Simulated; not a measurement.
# Starting-point dependence of the GW gap of Bi2Te3 (Tellurobismuthite), part 2 of 2

How much of the starting functional survives in the G0W0 gap of Bi2Te3 (Tellurobismuthite)?

G0W0 on several functionals, plane waves, PAW. Known limits of the many-body steps: not at the basis limit; model gap, bands may invert with spin-orbit coupling; mesh may overstate the screening; no spin-orbit coupling.

So far. Step 2 (G0W0 on PBE): The gap on the mesh goes from 0.30 eV to 0.51 eV, a correction of +0.22 eV. Between the two edge states, bare exchange in place of the xc potential would open the gap by 3.07 eV, and correlation takes back 2.85 eV.

In doubt: masses and optical values from hybrid runs of this build are listed as unsure (step 4), which bears on the screening that GW takes from such a start.

## 3. G0W0 on r2SCAN

The same correction from a different start measures what one shot leaves open.

This step: G0W0 on r2SCAN, plane waves, PAW.

Contents of input.yaml:

```yaml
crystal:
  lattice:
    - [2.193, 1.2661291403, 10.1656666667]
    - [-2.193, 1.2661291403, 10.1656666667]
    - [0.0, -2.5322582807, 10.1656666667]
  atoms:
    - { symbol: Bi, position: [0.4, 0.4, 0.4] }
    - { symbol: Bi, position: [0.6, 0.6, 0.6] }
    - { symbol: Te, position: [0.0, 0.0, 0.0] }
    - { symbol: Te, position: [0.2095, 0.2095, 0.2095] }
    - { symbol: Te, position: [0.7905, 0.7905, 0.7905] }
kpoints:
  mp_grid: { grid: [4, 4, 4] }
hamiltonian:
  xc: r2scan
scf:
  occupations: { method: fixed }
gw:
  n_empty_bands: 928
  ecut_chi: 180.0
  qp_bands: [v2, c2]
  qp_kpoints: band_edges
  screening: { model: contour_deformation }
```

The run is started by

```console
$ dft run input.yaml --threads 3 --pin off --max-ram 64512MiB --backend cuda --events-out ev --progress --plain --runs-dir out --devices 1 --max-vram 24GiB  # rebuilt from the run's record
```

Numbers of over 12 decimals in the logs are rounded to 6 here.

The log of the run:

```text
GPUs: using 1 of 1 available (devices: 1).
[...]
GPU FFT provider: cuFFT
GPU libraries: cuBLAS 13.8.2, cuFFT 12.4.0, cuSOLVER 12.3.4
Crystal: 5 atoms, lattice volume = 169.357 Å³
Basis set: ecut = 500 eV, 4261 PW (Γ), exchange–correlation on 320×320×320 points (64 copies of the dense FFT grid, shifted against one another)
Bands: 47, of which v1, the nominal top of the filled ones, is band 39 counted from 1 (38 counted from 0)
Symmetry: 12 space group operations
[...]
k-points: 13 of 64
[...]
GPU buffer pool allocated for 512000 grid points (all kernels)
[...]
SCF iter   1: F=—  HF=-45807.835129 eV  |F-HF|=—  |Δ(HF+E_count)|=         —  Δρ=3.22e-3  dr2=2.16e-2  dr2_τ=4.98e-3  ethr=1.77e-3  ⟨swp⟩=5.0  Hψ=2142  notcnv=0  defer=72
[...]
SCF iter   7: F=-45807.852823 eV  HF=-45807.852823 eV  |F-HF|=4.17e-9  |Δ(HF+E_count)|=   2.97e-7  Δρ=5.25e-6  dr2=4.02e-8  dr2_τ=8.35e-10  ethr=1.28e-10  ⟨swp⟩=10.4  Hψ=2911  notcnv=0
SCF 1 converged in 7 iterations: F = -45807.852823 eV  dr2 = 4.02e-8
[...]
NSCF: frozen V_eff on 13 k-points
[...]
G₀W₀ screening: q 1/13
[... further progress lines ...]
[...]
SCF converged after 7 iterations
Free energy (F): -45807.852823 eV
[...]
Internal energy: -45807.852823 eV  (E = F + TS)
E sigma→0 (E₀):  -45807.852823 eV
Fermi energy:    9.224438 eV
[...]
--- Band table (eV; the first three rows and the last of 13) ---
  k-point 0: bands = [... 35 lower, 7.3444, 8.2175, 8.2175, 9.2244, 9.7473, 9.9144, 9.9144, 11.3625, ... 4 higher]
  k-point 1: bands = [... 35 lower, 7.1370, 8.0925, 8.2605, 8.5563, 10.4001, 10.7599, 10.7865, 11.8703, ... 4 higher]
  k-point 2: bands = [... 35 lower, 6.1104, 6.6876, 8.1640, 8.6636, 9.9819, 10.3511, 12.1486, 12.2245, ... 4 higher]
  k-point 12: bands = [... 35 lower, 7.6763, 7.9186, 7.9186, 8.8268, 10.2149, 10.4035, 10.4035, 10.9517, ... 4 higher]
[...]
0    38      8.2175   -15.3899     0.9868   -14.0995  0.7452     7.9113     7.9139  root
     0    39      9.2244   -14.8237     0.0100   -14.4711  0.7583     8.8796     8.8818  root
     0    40      9.7473    -9.8455    -3.1739   -12.7586  0.7745     9.4875     9.4866  root
     0    41      9.9144   -10.0064    -3.0691   -12.9421  0.7649     9.7813     9.7810  root
     2    38      8.1640   -15.3579     0.9841   -14.0693  0.7455     7.8571     7.8596  root
     2    39      8.6636   -14.8751     0.3326   -14.2046  0.7559     8.3231     8.3258  root
     2    40      9.9819    -9.7425    -3.1722   -12.6942  0.7733     9.7621     9.7614  root
     2    41     10.3511    -9.9632    -3.1413   -12.9658  0.7637    10.2128    10.2124  root
[...]
12    38      7.9186   -15.3529     1.1970   -13.8689  0.7376     7.6282     7.6316  root
    12    39      8.8268   -14.8650     0.2502   -14.2763  0.7553     8.4835     8.4883  root
    12    40     10.2149    -9.9540    -3.3296   -13.0650  0.7595     9.9974     9.9963  root
    12    41     10.4035   -10.1964    -3.2886   -13.3539  0.7535    10.2728    10.2724  root
```

It took 1.7 min on 1 × NVIDIA H100 80GB HBM3 (shared by 3 runs) with 3 threads of AMD EPYC 7R13 (Zen 3), shared host; peak memory 5.3 GiB; 3.2 min of CPU time.

Numbers from this step:

| Property | Result |
| --- | --- |
| bands summed | 967 |
| RPA ε∞ on this mesh (eigenvalues) | 30.38, 39.38, 39.38 |
| plane waves in the screening matrix | 941 |
| q-points in the mesh | 64 |
| G0W0 gap on the mesh | 0.6047 eV |
| k of the valence top | 0, 0, 0 |
| k of the conduction bottom | 0, 0, 0 |
| starting gap on the mesh | 0.5229 eV |
| Z at the valence top | 0.7583 |
| Z at the conduction bottom | 0.7745 |
| least direct G0W0 gap on the computed points | 0.6047 eV |

Against the run with 4×4×4 mesh, 928 empty bands, screening to 180 eV on PBE, the gap moves by +0.09 eV, while the start moved by +0.23 eV.

## 4. G0W0 on HSE06

This step: G0W0 on HSE06, plane waves, PAW.

Changes to input.yaml since step 3:

```diff
@@ -14,3 +14,3 @@
 hamiltonian:
-  xc: r2scan
+  xc: hse06
 scf:
```

The log of the run:

```text
GPUs: using 1 of 1 available (devices: 1).
[...]
davidson cushion auto → on  (no smearing: the cushion is to keep the highest requested band from converging to the state above it; pin scf.eigensolver.cushion to override)
[...]
GPU FFT provider: cuFFT
GPU libraries: cuBLAS 13.8.2, cuFFT 12.4.0, cuSOLVER 12.3.4
Crystal: 5 atoms, lattice volume = 169.357 Å³
Basis set: ecut = 420 eV, 3345 PW (Γ)
[...]
2    40      9.9884    -9.5735    -3.1866   -12.5159  0.7859     9.7449     9.7442  root
     2    41     10.4451    -9.7665    -3.1599   -12.6979  0.7769    10.2173    10.2166  root
[...]
12    38      7.7182   -15.3130     1.1240   -14.0231  0.7527     7.5517     7.5523  root
    12    39      8.6462   -14.8217     0.2141   -14.3728  0.7690     8.4103     8.4114  root
    12    40     10.2365    -9.7995    -3.3463   -12.8960  0.7732     9.9879     9.9868  root
    12    41     10.5176   -10.0140    -3.3051   -13.0858  0.7677    10.2855    10.2843  root
[key lines of the parts left out:]
Free energy (F): -45754.817588 eV
Fermi energy:    9.072584 eV
```

The job ended after 3.7 min (1 × NVIDIA H100 80GB HBM3 (shared by 3 runs) with 3 threads; peak memory 4.5 GiB; 5.6 min of CPU time).

This step gave:

```
bands summed                                 : 967
RPA ε∞ on this mesh (eigenvalues)            : 25.74, 29.82, 29.82
plane waves in the screening matrix          : 941
G0W0 gap on the mesh                         : 0.6491 eV
k of the valence top                         : 0, 0, 0
k of the conduction bottom                   : 0, 0, 0
starting gap on the mesh                     : 0.6414 eV
least direct G0W0 gap on the computed points : 0.6491 eV
```

Against the run with 4×4×4 mesh, 928 empty bands, screening to 180 eV on r2SCAN, the gap moves by +0.04 eV, while the start moved by +0.12 eV.

## 5. The starts together

All on the 4×4×4 mesh with 928 empty bands and screening to 180 eV. Times are wall times on 1 × NVIDIA H100 80GB HBM3 (shared by 3 runs) with 3 threads of AMD EPYC 7R13 (Zen 3), shared host, good to a factor of about two.

```
 start  starting gap (eV)  shift (eV)  G0W0 gap (eV)  RPA ε∞ (harmonic mean)  Z (valence, conduction)     time
   PBE               0.30       +0.22           0.51                   49.52               0.75, 0.77     88 s
r2SCAN               0.52       +0.08           0.60                   35.84               0.76, 0.77  1.7 min
 HSE06               0.64       +0.01           0.65                   28.32               0.77, 0.79  3.7 min
```

How the two edges are built up, in eV (the quasiparticle level is the starting level plus Σx plus Σc less Vxc):

```
   run               edge  start      Σx     Σc     Vxc     Z    QP
   PBE        valence top   9.31  -14.61  -0.16  -14.34  0.75  8.88
   PBE  conduction bottom   9.61  -10.04  -3.01  -12.84  0.77  9.40
r2SCAN        valence top   9.22  -14.82   0.01  -14.47  0.76  8.88
r2SCAN  conduction bottom   9.75   -9.85  -3.17  -12.76  0.77  9.49
 HSE06        valence top   9.07  -14.79  -0.01  -14.54  0.77  8.81
 HSE06  conduction bottom   9.71   -9.69  -3.20  -12.64  0.79  9.46
```

For a hybrid start, Vxc holds its share of exact exchange.

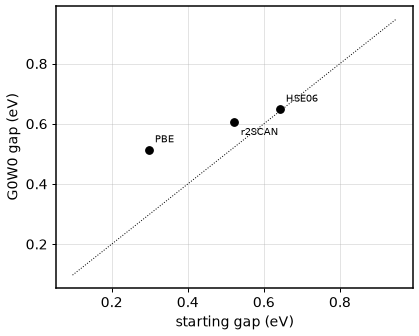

G0W0 gap against starting gap; on the dotted line the correction would vanish.

## 6. What came out

| Quantity | Value |
| --- | --- |
| G0W0@PBE | 0.51 eV (start 0.30 eV) |
| G0W0@r2SCAN | 0.60 eV (start 0.52 eV) |
| G0W0@HSE06 | 0.65 eV (start 0.64 eV) |
| known limits | not at the basis limit; model gap, bands may invert with spin-orbit coupling; mesh may overstate the screening; no spin-orbit coupling |

In words: The starting gaps span 0.34 eV and the G0W0 gaps 0.14 eV. Between PBE and HSE06, 0.14 eV of the 0.34 eV survives, 39 %. The smallest correction, +0.01 eV, is on HSE06, the start nearest to reproducing itself, though another is as near within the errors. Bands and cutoff are finite, so the gap is not at the basis limit. The miss can reach some tenths of an eV and take either sign; the mesh is an error of its own. Where an edge is built on 6p states of lead, bismuth or thallium, scalar-relativistic gaps usually stand too wide, by a few tenths to over one eV. With atoms this heavy and so narrow a gap, spin-orbit coupling can invert the bands. These scalar-relativistic gaps are then model values, not to be set against experiment, and a spin-orbit change taken from DFT can't simply be added. The RPA ε∞ on this mesh reaches over 25; with a narrow direct gap a coarse mesh can overstate it, and the correction is then too small.

[Paths, hosts, dates, memory and timing lines, banners, echoed tables and standing remarks are left out of the program output.]

[Logs are printed without paths, hosts, clocks, repeated set-up lines and the standing remarks that a program may print on its own settings, such as how far it seeks lower states.]

[Runs of the session that timed out or met a known fault of the program may be left out.]

[Cells called generated may have been cut or substituted from an entry of the Crystallography Open Database or the Materials Project.]

[Hosts, paths, dates, database ids (printed as entryN), source tags and the programs' standing remarks are cut or masked in the printed files.]
